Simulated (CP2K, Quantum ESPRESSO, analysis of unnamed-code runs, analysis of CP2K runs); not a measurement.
# Levels of H_i (on a bond, by Cl) in AgCl (Fm-3m), rung by rung (CP2K), part 2 of 2

We place the charge-transition levels of H_i (on a bond, by Cl) in AgCl (Fm-3m) with atom-centred orbitals, then repeat the energies at other levels of method to see what holds. Model: a cell of 64 host atoms with 1 H put in.

CP2K 2026.2; CP2K Gaussian and plane waves DFT, PBEsol, SR-DZVP basis, GTH potentials; charged supercells in a uniform background, point-charge correction with alignment at far sites; energies and band edges count from a defect-free reference that was run again at each level.

So far. Step 2 (Band edges): The gap at this level is 0.65 eV.

### 3. Relaxing each charge state (continued)

Level of this step: CP2K Gaussian and plane waves DFT, PBEsol, SR-DZVP basis, GTH potentials; relaxation of all atoms of a defect supercell (CP2K).

Step by step (22 of 48):

```
step  energy less that of the first step (eV)
   0                                   0.0000
   2                                  -0.3624
   4                                  -0.3832
   7                                  -0.3888
   9                                  -0.3912
  11                                  -0.3940
  13                                  -0.3977
  16                                  -0.4077
  18                                  -0.4200
  20                                  -0.4340
  22                                  -0.4429
  25                                  -0.4516
  27                                  -0.4571
  29                                  -0.4634
  31                                  -0.4710
  34                                  -0.4857
  36                                  -0.4992
  38                                  -0.5142
  40                                  -0.5302
  43                                  -0.5491
  45                                  -0.5582
  47                                  -0.5628
```

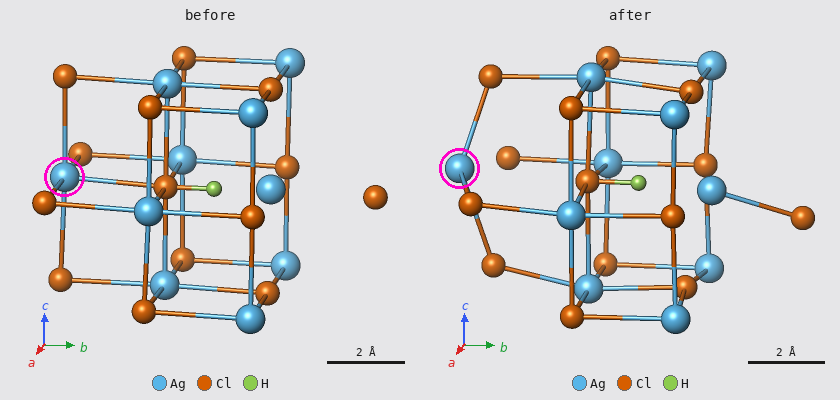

Before and after: the atoms that start within 5 Å of the centre. Ag12, which moves most, is ringed if it is among them. Bonds to atoms that aren't drawn are left out.

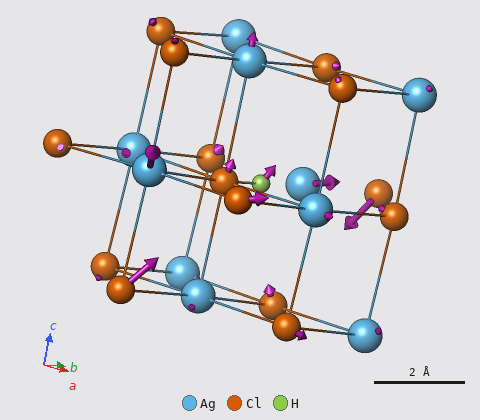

Displacements in the relaxation near the centre, exaggerated; the longest in the cell stands for 0.96 Å. Bonds to atoms that aren't drawn are left out.

The atoms that moved most (Å):

```
atom      dx      dy      dz  length
Ag12   0.548  -0.694   0.384   0.964
 Ag3  -0.429   0.684  -0.512   0.956
Cl15  -0.510   0.091  -0.626   0.813
 Cl8   0.267   0.276   0.513   0.640
Ag28   0.113   0.521   0.092   0.541
 Cl5  -0.325  -0.108  -0.354   0.492
 Ag9  -0.383  -0.053  -0.247   0.459
Cl45  -0.302  -0.043  -0.282   0.416
```

Neighbours of H65 at the end:

```
atom  distance (Å)
Cl31         1.377
Ag28         1.967
Cl32         2.894
Cl62         2.902
Cl30         3.012
Ag27         3.074
Cl24         3.091
Ag57         3.095
```

Energies on the run's own zero. States near gap, by row:

```csv
spin,k,band,energy (eV),filled by count
up,0,285,3.637,1
up,0,286,3.647,1
up,0,287,3.658,1
up,0,288,3.668,1
up,0,289,4.276,1
up,0,290,5.801,0
up,0,291,6.01,0
up,0,292,6.12,0
up,0,293,6.416,0
down,0,284,3.635,1
down,0,285,3.642,1
down,0,286,3.651,1
down,0,287,3.662,1
down,0,288,3.674,1
down,0,289,4.309,0
down,0,290,5.824,0
down,0,291,6.033,0
down,0,292,6.141,0
```

The states that were run, at the zone centre alone, on 1 thread of Arm Neoverse V2, shared host:

| charge | moment (μB) | outcome | structures computed | largest displacement of a host atom from its site (Å) | lowest empty less highest filled level (eV) |
| --- | --- | --- | --- | --- | --- |
| −1 | 0 | converged | 12 | 0.37 | 1.17 |
| +1 | 0 | converged | 26 | 0.49 | 0.68 |
| 0 | 1 | converged | 48 | 0.98 | 0.03 |

Against the host's sites the lattice moves most at charge 0 (0.98 Å); the smallest move among the states is 0.37 Å.

### 4. Corrections and levels

A charged cell interacts with its images and the background. The point-charge term, screened by the static dielectric constant, takes that out, and the potential far from the defect is aligned with the host's. Chemical potentials: Ag (fcc), Cl (Cl2 molecule) and H (H2 molecule), run alike.

By state, in eV; the first energy still holds the atoms taken out or put in:

```
charge  moment (μB)  energy over the host, electrons at the valence top  point-charge term  potential shift at far sites  its spread  correction
    −1            0                                             -14.012              0.146                         0.096       0.059       0.050
     0            1                                             -14.781              0.000                             -           -       0.000
    +1            0                                             -15.349              0.146                        -0.068       0.097       0.078
```

Potentials at atomic sites for charge −1, some of the atoms; distances and the model charge refer to the site on which the defect was built:

```
atom  distance from that site (Å)  potential less the host's (eV)  point-charge model (eV)
Cl31                        1.402                          -1.166                    0.526
Ag19                        3.150                          -0.070                    0.088
Cl21                        4.111                           0.064                    0.013
Ag26                        4.245                           0.078                    0.005
Ag41                        5.056                           0.015                   -0.023
Cl23                        5.666                          -0.113                   -0.017
Ag60                        5.725                           0.042                   -0.019
Cl56                        6.315                           0.046                   -0.042
 Ag4                        6.854                           0.075                   -0.053
 Cl6                        7.411                           0.054                   -0.066
Cl55                        7.912                          -0.017                   -0.063
```

Over the charge states the far sites scatter by a standard deviation of up to 0.10 eV about the model once its mean shift is taken off, which is the uncertainty of the alignment.

Limit set by the element alone; other compounds of these elements are not counted. Chemical potentials from the elements' reference states: Ag 0.00 eV, Cl -0.94 eV, H 0.00 eV. Formation energies (Ag-rich), with the Fermi level at the valence top and at the conduction bottom (gap 0.65 eV):

```
charge  at valence top (eV)  at conduction bottom (eV)  correction included (eV)
    +1                 0.26                       0.90                      0.08
     0                 0.75                       0.75                      0.00
    −1                 1.56                       0.92                      0.05
```

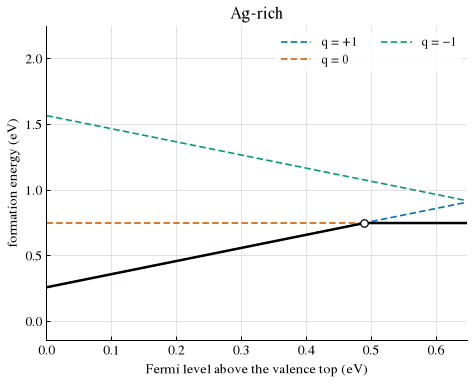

Formation energy against Fermi level; the thick line follows the lowest charge state and circles mark the transition levels.

Limit set by the element alone; other compounds of these elements are not counted. Chemical potentials from the elements' reference states: Cl 0.00 eV, Ag -0.94 eV, H 0.00 eV. Formation energy by charge state (Cl-rich; gap 0.65 eV):

```
charge  at valence top (eV)  at conduction bottom (eV)  correction included (eV)
    +1                 0.26                       0.90                      0.08
     0                 0.75                       0.75                      0.00
    −1                 1.56                       0.92                      0.05
```

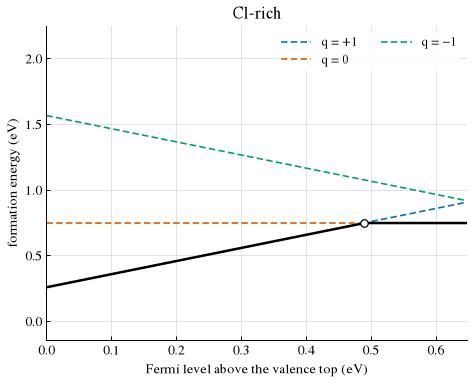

Formation energy against Fermi level; the thick line follows the lowest charge state and circles mark the transition levels.

So at this level: (+1/0) at 0.49 eV (0.57 without the correction) and (0/−1) at 0.82 eV (0.77 without the correction), in a gap of 0.65 eV. (0/−1) lies outside the gap, so the charge beyond is not the lowest at any Fermi level in the gap, within the error of the correction. Before or after the correction (+1/0) lies near a band edge or past it: the carrier may then sit in a band, where the correction doesn't apply, so this need not be the level of a bound state. At charge 0, 16 % of the majority spin lies within 4 Å of the centre, against 16 % for an even spread, which points to a carrier spread as in a band; the levels next to it are then no levels of a bound state. At the zone centre alone a defect band is sampled at one point, which in cells of this size can move these levels by tenths of an eV or more.

### 5. CP2K, HSE06, UZH-DZVP, ADMM, Γ

PBEsol makes the gap too small and spreads bound carriers. HSE06 mixes in exact exchange, which the auxiliary density matrix method (ADMM) makes affordable here, with the basis and potentials made for hybrids (UZH-DZVP); a short PBE run supplies the starting orbitals and screens the integrals. The structures are kept, so only the electrons respond.

File defect.inp:

```
&GLOBAL
  PROJECT defect
  RUN_TYPE ENERGY
  PRINT_LEVEL LOW
&END GLOBAL
&FORCE_EVAL
  METHOD QS
  &DFT
    BASIS_SET_FILE_NAME BASIS_MOLOPT_UZH
    BASIS_SET_FILE_NAME BASIS_ADMM_UZH
    POTENTIAL_FILE_NAME POTENTIAL_UZH
    CHARGE 1
    &AUXILIARY_DENSITY_MATRIX_METHOD
      ADMM_TYPE ADMM2
      EXCH_CORRECTION_FUNC PBEX
    &END AUXILIARY_DENSITY_MATRIX_METHOD
    WFN_RESTART_FILE_NAME start-RESTART.wfn
    &MGRID
      CUTOFF 500
      REL_CUTOFF 45
      NGRIDS 5
    &END MGRID
    &QS
      METHOD GPW
      MIN_PAIR_LIST_RADIUS -1
      EPS_DEFAULT 1.0E-10
    &END QS
    &SCF
      SCF_GUESS RESTART
      EPS_SCF 1.0E-6
      MAX_SCF 16
      &OT ON
        MINIMIZER DIIS
        PRECONDITIONER FULL_SINGLE_INVERSE
        ENERGY_GAP 0.001
      &END OT
      &OUTER_SCF ON
        EPS_SCF 1.0E-6
        MAX_SCF 12
      &END OUTER_SCF
    &END SCF
    &XC
      &XC_FUNCTIONAL
        &HYB_GGA_XC_HSE06
        &END HYB_GGA_XC_HSE06
      &END XC_FUNCTIONAL
      &HF
        FRACTION 0.25
        &SCREENING
          EPS_SCHWARZ 1.0E-6
          SCREEN_ON_INITIAL_P T
        &END SCREENING
        &MEMORY
          MAX_MEMORY 1265
        &END MEMORY
        &INTERACTION_POTENTIAL
          POTENTIAL_TYPE SHORTRANGE
          OMEGA 0.11
        &END INTERACTION_POTENTIAL
      &END HF
    &END XC
    &PRINT
      &MULLIKEN ON
        &EACH
          QS_SCF 0
          GEO_OPT 0
          CELL_OPT 0
          MD 0
        &END EACH
        ADD_LAST NUMERIC
      &END MULLIKEN
      &MO_CUBES ON
        NHOMO 8
        NLUMO 5
        WRITE_CUBE F
        &EACH
          QS_SCF 0
          GEO_OPT 0
          CELL_OPT 0
          MD 0
        &END EACH
        ADD_LAST NUMERIC
      &END MO_CUBES
      &E_DENSITY_CUBE ON
        STRIDE 2 2 2
        &EACH
          QS_SCF 0
          GEO_OPT 0
          CELL_OPT 0
          MD 0
        &END EACH
        ADD_LAST NUMERIC
      &END E_DENSITY_CUBE
      &V_HARTREE_CUBE ON
        STRIDE 2 2 2
        &EACH
          QS_SCF 0
          GEO_OPT 0
          CELL_OPT 0
          MD 0
        &END EACH
        ADD_LAST NUMERIC
      &END V_HARTREE_CUBE
    &END PRINT
  &END DFT
  &SUBSYS
    &CELL
      A 11.0906520000 0.0000000000 0.0000000000
      B 0.0000000000 11.0906520000 0.0000000000
      C 0.0000000000 0.0000000000 11.0906520000
      PERIODIC XYZ
    &END CELL
    &COORD
      Ag  -0.0395430000 0.0138770000 -0.0636840000
      Ag  0.0610950000 2.7467940000 2.8121880000
[... 21 atom lines left out ...]
      Cl  2.8053370000 8.1347990000 2.8709340000
[... 3 atom lines left out ...]
      Ag  2.9114500000 8.7080670000 5.6340090000
[... 1 atom line left out ...]
      Cl  0.2388660000 8.2797810000 5.5847910000
      Cl  2.7664560000 5.4539940000 5.5744060000
[... 30 atom lines left out ...]
      Cl  5.4524940000 8.2149710000 5.5376000000
[... 2 atom lines left out ...]
      H   2.8377360000 6.8496060000 5.6095470000
    &END COORD
    &KIND Ag
      BASIS_SET DZVP-MOLOPT-PBE0-GTH-q11
      POTENTIAL GTH-PBE0-q11
      BASIS_SET AUX_FIT admm-dz-q11
    &END KIND
    &KIND Cl
      BASIS_SET DZVP-MOLOPT-PBE0-GTH-q7
      POTENTIAL GTH-PBE0-q7
      BASIS_SET AUX_FIT admm-dz-q7
    &END KIND
    &KIND H
      BASIS_SET DZVP-MOLOPT-PBE0-GTH-q1
      POTENTIAL GTH-PBE0-q1
      BASIS_SET AUX_FIT admm-dz-q1
    &END KIND
    &PRINT
      &ATOMIC_COORDINATES ON
      &END ATOMIC_COORDINATES
      &CELL ON
      &END CELL
    &END PRINT
  &END SUBSYS
  &PRINT
    &FORCES ON
    &END FORCES
  &END PRINT
&END FORCE_EVAL
```

File start.inp:

```
&GLOBAL
  PROJECT start
  RUN_TYPE ENERGY
  PRINT_LEVEL LOW
&END GLOBAL
&FORCE_EVAL
  METHOD QS
  &DFT
    BASIS_SET_FILE_NAME BASIS_MOLOPT_UZH
    BASIS_SET_FILE_NAME BASIS_ADMM_UZH
    POTENTIAL_FILE_NAME POTENTIAL_UZH
    CHARGE 1
    &MGRID
      CUTOFF 500
      REL_CUTOFF 45
      NGRIDS 5
    &END MGRID
    &QS
      METHOD GPW
      EPS_DEFAULT 1.0E-10
    &END QS
    &SCF
      SCF_GUESS ATOMIC
      EPS_SCF 1.0E-4
      MAX_SCF 16
      &OT ON
        MINIMIZER DIIS
        PRECONDITIONER FULL_ALL
        ENERGY_GAP 0.001
      &END OT
      &OUTER_SCF ON
        EPS_SCF 1.0E-4
        MAX_SCF 12
      &END OUTER_SCF
    &END SCF
    &XC
      &XC_FUNCTIONAL PBE
      &END XC_FUNCTIONAL
    &END XC
    &PRINT
      &MULLIKEN ON
        &EACH
          QS_SCF 0
          GEO_OPT 0
          CELL_OPT 0
          MD 0
        &END EACH
        ADD_LAST NUMERIC
      &END MULLIKEN
      &MO_CUBES ON
        NHOMO 8
        NLUMO 5
        WRITE_CUBE F
        &EACH
          QS_SCF 0
          GEO_OPT 0
          CELL_OPT 0
          MD 0
        &END EACH
        ADD_LAST NUMERIC
      &END MO_CUBES
    &END PRINT
  &END DFT
  &SUBSYS
    &CELL
      A 11.0906520000 0.0000000000 0.0000000000
      B 0.0000000000 11.0906520000 0.0000000000
      C 0.0000000000 0.0000000000 11.0906520000
      PERIODIC XYZ
    &END CELL
    &COORD
      Ag  -0.0395430000 0.0138770000 -0.0636840000
      Ag  0.0610950000 2.7467940000 2.8121880000
[... 21 atom lines left out ...]
      Cl  2.8053370000 8.1347990000 2.8709340000
[... 3 atom lines left out ...]
      Ag  2.9114500000 8.7080670000 5.6340090000
[... 1 atom line left out ...]
      Cl  0.2388660000 8.2797810000 5.5847910000
      Cl  2.7664560000 5.4539940000 5.5744060000
[... 30 atom lines left out ...]
      Cl  5.4524940000 8.2149710000 5.5376000000
[... 2 atom lines left out ...]
      H   2.8377360000 6.8496060000 5.6095470000
    &END COORD
    &KIND Ag
      BASIS_SET DZVP-MOLOPT-PBE0-GTH-q11
      POTENTIAL GTH-PBE0-q11
    &END KIND
    &KIND Cl
      BASIS_SET DZVP-MOLOPT-PBE0-GTH-q7
      POTENTIAL GTH-PBE0-q7
    &END KIND
    &KIND H
      BASIS_SET DZVP-MOLOPT-PBE0-GTH-q1
      POTENTIAL GTH-PBE0-q1
    &END KIND
    &PRINT
      &ATOMIC_COORDINATES ON
      &END ATOMIC_COORDINATES
      &CELL ON
      &END CELL
    &END PRINT
  &END SUBSYS
  &PRINT
    &FORCES ON
    &END FORCES
  &END PRINT
&END FORCE_EVAL
```

Run with:

```bash
OMP_NUM_THREADS=1 cp2k.psmp -i start.inp -o start.out
OMP_NUM_THREADS=1 cp2k.psmp -i defect.inp -o defect.out
```

Numbers of over 12 decimals in the logs are rounded to 6 here.

The log of the run:

```text
CP2K| version string:                                       CP2K version 2026.2
 CP2K| Input file name                                                defect.inp

[...]
GLOBAL| Basis set file name                                    BASIS_MOLOPT_UZH
 GLOBAL| Potential file name                                       POTENTIAL_UZH
[...]
GLOBAL| Project name                                                     defect
 GLOBAL| Run type                                                         ENERGY
[...]
GLOBAL| Total number of message passing processes                             1
 GLOBAL| Number of threads for this process                                    1
[...]
CELL| Volume [angstrom^3]:                                          1364.178608
 CELL| Vector a [angstrom]:      11.091     0.000     0.000   |a| =    11.090652
 CELL| Vector b [angstrom]:       0.000    11.091     0.000   |b| =    11.090652
 CELL| Vector c [angstrom]:       0.000     0.000    11.091   |c| =    11.090652
 CELL| Angle (b,c), alpha [degree]:                                    90.000000
 CELL| Angle (a,c), beta  [degree]:                                    90.000000
 CELL| Angle (a,b), gamma [degree]:                                    90.000000
 CELL| Numerically orthorhombic:                                             YES
 CELL| Periodicity                                                           XYZ

[...]
TOTAL NUMBERS AND MAXIMUM NUMBERS

  Total number of            - Atomic kinds:                                   3
                             - Atoms:                                         65
                             - Shell sets:                                    65
[...]
Hartree-Fock Exchange energy:                               -47.422035

  Total energy:                                             -1683.110185

  outer SCF iter =    1 RMS gradient =   0.71E-06 energy =      -1683.1101852499
  outer SCF loop converged in   1 iterations or   11 steps

 The electron density is written in Cube    file format to the file:

 defect-ELECTRON_DENSITY-1_0.cube

 !-----------------------------------------------------------------------------!
                     Mulliken Population Analysis

 #  Atom  Element  Kind  Atomic population                           Net charge
       1     Ag       1         10.524918                              0.475082
       2     Ag       1         10.495440                              0.504560
       3     Ag       1         10.508149                              0.491851
[...]
64     Cl       2          7.466853                             -0.466853
      65     H        3          0.869101                              0.130899
 # Total charge                            576.000000                  1.000000

 !-----------------------------------------------------------------------------!

  Eigenvalues of the occupied subspace spin            1
 ---------------------------------------------
      -0.57184761     -0.50784889     -0.50295601     -0.49891266
      -0.49723583     -0.49668213     -0.49580509     -0.49561146
      -0.49462113     -0.49437697     -0.49210938     -0.49165658
[...]
0.09823424      0.09841355      0.09858548      0.09922086
 Fermi Energy [eV] :    2.699937

  Using OT eigensolver for additional unoccupied orbitals spin            1
  Lowest Eigenvalues of the unoccupied subspace spin            1
 -----------------------------------------------------
 OT| Eigensolver reached convergence in 73 iterations
       0.17849362      0.22179161      0.24564426      0.24835705
       0.26187121

 HOMO - LUMO gap [eV] :    2.157122

 ENERGY| Total FORCE_EVAL ( QS ) energy [hartree]          -1683.110185
```

By state, in eV; the first energy still holds the atoms taken out or put in:

| charge | moment (μB) | energy over the host, electrons at the valence top | point-charge term | potential shift at far sites | its spread | correction |
| --- | --- | --- | --- | --- | --- | --- |
| −1 | 0 | -11.695 | 0.146 | 0.099 | 0.058 | 0.047 |
| 0 | 1 | -13.211 | 0.000 | - | - | 0.000 |
| +1 | 0 | -15.521 | 0.146 | -0.041 | 0.086 | 0.105 |

Against the first level the gap goes from 0.65 to 2.21 eV, and the level that moves most, (+1/0), from 0.49 to 2.20 eV; counted from the conduction bottom it moves by 0.15 eV, so it follows the conduction band more closely, by this count alone (no common zero is set between the two levels of method). Charge 0 is not the lowest at any Fermi level, so the levels next to it are not crossed: the charge changes at (+1/−1), 1.88 eV. At charge 0, 17 % of the majority spin lies within 4 Å of the centre, against 16 % for an even spread, which points to a carrier spread as in a band; the levels next to it are then no levels of a bound state.

### 6. Side by side

Gap and levels in eV, each above its own valence top:

```
               level of method   gap  (+1/0)  (0/−1)           runs
      CP2K, PBEsol, SR-DZVP, Γ  0.65    0.49    0.82    relaxations
CP2K, HSE06, UZH-DZVP, ADMM, Γ  2.21    2.20    1.56  single points
```

Values below zero or above the gap of their row lie outside the gap.

Formation energies in eV with the Fermi level at the valence top and the elements as references, each run at its own level:

```
               level of method    +1     0    −1
      CP2K, PBEsol, SR-DZVP, Γ  0.26  0.75  1.56
CP2K, HSE06, UZH-DZVP, ADMM, Γ  0.47  2.67  4.23
```

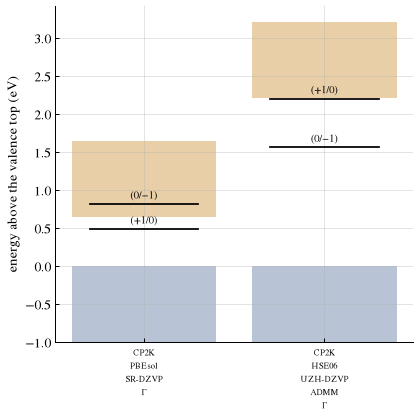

Transition levels between the valence band (below) and the conduction band (above), by level of method.

### 7. Summary of results

| Quantity | Value |
| --- | --- |
| gap of the host (CP2K, PBEsol) | 0.65 eV |
| gap with HSE06 | 2.21 eV |
| level (plus 1/0), CP2K, PBEsol, SR-DZVP, Γ | 0.49 eV above the valence top, near a band edge before or after the correction |
| level (plus 1/minus 1), CP2K, HSE06, UZH-DZVP, ADMM, Γ | 1.88 eV above the valence top |

What this shows: At the level trusted most (CP2K, HSE06, UZH-DZVP, ADMM, Γ) the charge changes at 1.88 eV (+1/−1) above the valence top, in a gap of 2.21 eV. HSE06, with its own basis and potentials, opens the gap by 1.56 eV, and the levels move by 0.74 to 1.71 eV against the valence top (levels between neighbouring charges, crossed or not); a relaxation under the hybrid, not done here, would move them further. (+1/0) reaches a band edge before or after the correction; the carrier may then sit in a band, where the point-charge correction doesn't apply and the value depends on how these k-points fill the band, which is not corrected here. CP2K warns that the screened exchange reaches further than half the cell and that total energies may suffer; neither this nor the small auxiliary basis was tested against a larger cell or plane waves, so the hybrid's gap and levels are rough. Only the charges −1, 0 and +1 were placed; others may be stable too. Limits: sampling at the zone centre alone can move energies of charged and open-shell states by tenths of an eV or more in cells of this size; where a gas molecule sets a chemical potential or the host's formation energy, its binding is uncorrected; spin–orbit coupling, which can matter with heavy atoms, is left out.

[Logs are printed without paths, hosts, clocks, repeated set-up lines and the standing remarks that a program may print on its own settings, such as how far it seeks lower states.]

[Hosts, paths, dates, database ids (printed as entryN), source tags and the programs' standing remarks are cut or masked in the printed files.]

[For some hosts the program warned that the k-mesh of the response run may be too coarse for force constants and the static dielectric constant; such warnings are not shown here.]

[Charge tables in the logs are Mulliken or Hirshfeld populations, whose sizes and signs can differ; where basis functions stand at a vacancy, SIESTA counts their charge against the missing atom's valence.]

[In relaxation paths of CP2K, step 0 can be the structure after the first move, since the trajectory file begins there, and the last row can be the final structure solved once more.]

[This study's Quantum ESPRESSO runs used version 7.5.]
